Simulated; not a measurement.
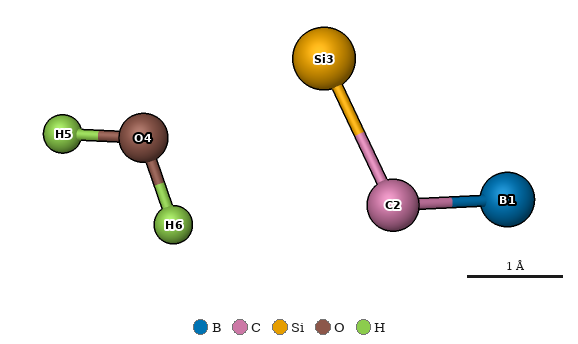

The input geometry (ball-and-stick view, seen at a tilt; atoms are numbered from 1 in the order of the input). Bond lengths as drawn: B–C 1.37 Å, C–Si 1.72 Å and H–O 0.96 to 0.97 Å.

**Run report: CH₂BOSi, single-point calculation**

The run: single-point calculation of CH₂BOSi, multiplicity 2. Method and program: UHF-CCSD(T), frozen core/def2-TZVPP.

The geometry comes from this level: PBE0-D4/def2-TZVP.

### Input
```yaml
crystal:
  periodic: [false, false, false]
  atoms:
    - {symbol: B, position_ang: [1.576909, 0.182685, -0.575418]}
    - {symbol: C, position_ang: [0.418115, 0.148389, 0.163199]}
    - {symbol: Si, position_ang: [-0.863187, -0.047798, -0.960326]}
    - {symbol: O, position_ang: [-2.308346, -0.305377, 0.808334]}
    - {symbol: H, position_ang: [-2.856054, -1.093044, 0.890700]}
    - {symbol: H, position_ang: [-1.592730, -0.368399, 1.456513]}
basis:
  gaussian: {orbitals: def2-TZVPP}
magnetization: {spin_polarized: true, initial_magnetization: 1}
correlation: {method: ccsd_t}
scf: {omitted_lower_state_checks: [cluster_reference]}
```

Launched with:
```bash
dft run in.yaml --threads 2 --pin off --events-out ev --progress --plain --max-ram 4352MiB
```

### The program's output
```
Functional definition: HF
  name "HF"
  cite "Fock, Z. Phys. 61, 126 (1930) doi:10.1007/BF01340294"
  parent pbe
  exchange = exact_x
  correlation = 0
these checks for a lower state are left out or cut short: cluster_reference
1003 factors; integrals over basis functions are off by at most 7.1e-4 eV
mean field evaluation 1: about -11624.4540 eV, gradient 3.2e1 eV
mean field evaluation 2: about -11624.4618 eV, gradient 3.2e1 eV
mean field evaluation 4: about -11629.8523 eV, gradient 4.3e0 eV
mean field evaluation 8: about -11630.2826 eV, gradient 4.3e-1 eV
mean field evaluation 16: about -11630.3046 eV, gradient 2.1e-2 eV
mean field evaluation 32: about -11630.3018 eV, gradient 2.0e-1 eV
mean field -11630.30463142 eV, -427.4058119009 hartree, gradient 2.2e-6 eV, S^2 0.831318; 6 other end points of the search recorded, 0 dependent functions left out
8 core orbitals not correlated: weight in the atoms' cores, before any rotation towards them, 1.000 or more for the frozen orbitals, at most 0.000 for the correlated occupied ones
reference -11630.30463142 eV, -427.4058119009 hartree; 10, 9 occupied and 145, 146 virtual orbitals, 1003 factors
second order -15.59816076 eV of doubles, -0.00000000 eV of singles
cycle   1  -15.55276583 eV  change    4.5e-2 eV  update   1.1e-1
cycle   2  -16.03138136 eV  change   -4.8e-1 eV  update   4.1e-2
cycle   3  -16.16947119 eV  change   -1.4e-1 eV  update   2.7e-2
cycle   4  -16.16620819 eV  change    3.3e-3 eV  update   1.3e-2
cycle   5  -16.17453233 eV  change   -8.3e-3 eV  update   7.8e-3
cycle   6  -16.17862440 eV  change   -4.1e-3 eV  update   2.8e-3
cycle   7  -16.17861668 eV  change    7.7e-6 eV  update   1.2e-3
cycle   8  -16.17898913 eV  change   -3.7e-4 eV  update   6.1e-4
cycle   9  -16.17913875 eV  change   -1.5e-4 eV  update   3.7e-4
cycle  10  -16.17891409 eV  change    2.2e-4 eV  update   2.2e-4
cycle  11  -16.17901319 eV  change   -9.9e-5 eV  update   1.5e-4
cycle  12  -16.17901357 eV  change   -3.8e-7 eV  update   7.8e-5
cycle  13  -16.17905633 eV  change   -4.3e-5 eV  update   4.1e-5
cycle  14  -16.17907160 eV  change   -1.5e-5 eV  update   1.8e-5
```

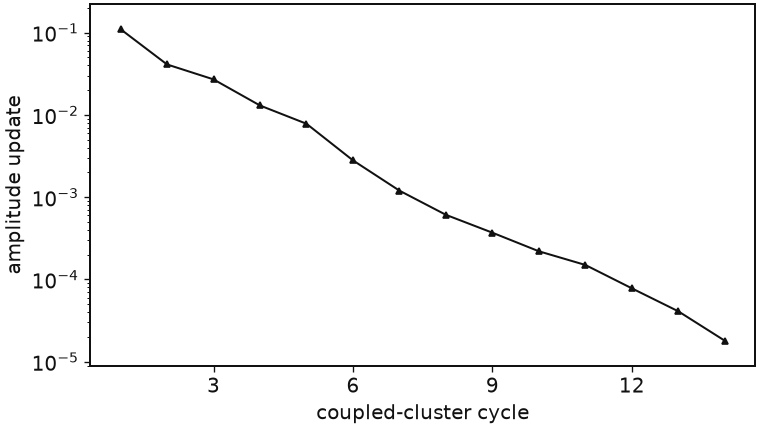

Convergence of the coupled-cluster equations: amplitude update against the coupled-cluster cycle. The residual falls at every step.

```
perturbative correction -0.87935539 eV, -0.0323157145 hartree
Total energy: -11647.36305840 eV, -428.0326975300 hartree
Checks for a lower state left out: cluster_reference
```

### Results in brief

| quantity | value |
| --- | --- |
| outcome | converged |
| total energy | −11647.3631 eV |
| mean-field energy | −11630.3046 eV |
| CCSD correlation | −16.1791 eV |
| (T) correction | −0.8794 eV |
| T1 diagnostic | 0.027 |
| ⟨S²⟩ | 0.831 |
| SCF solution under orbital rotations | stable |
| hardware | 2 threads of Intel Xeon @ 2.50GHz, 180 GiB of memory available, shared host |
| wall time | 2.4 min (CPU time 4.8 min) |
| peak memory | 3 GiB |

### Remarks

⟨S²⟩ is 0.83 against 0.75 for a pure state: the solution is spin-contaminated.
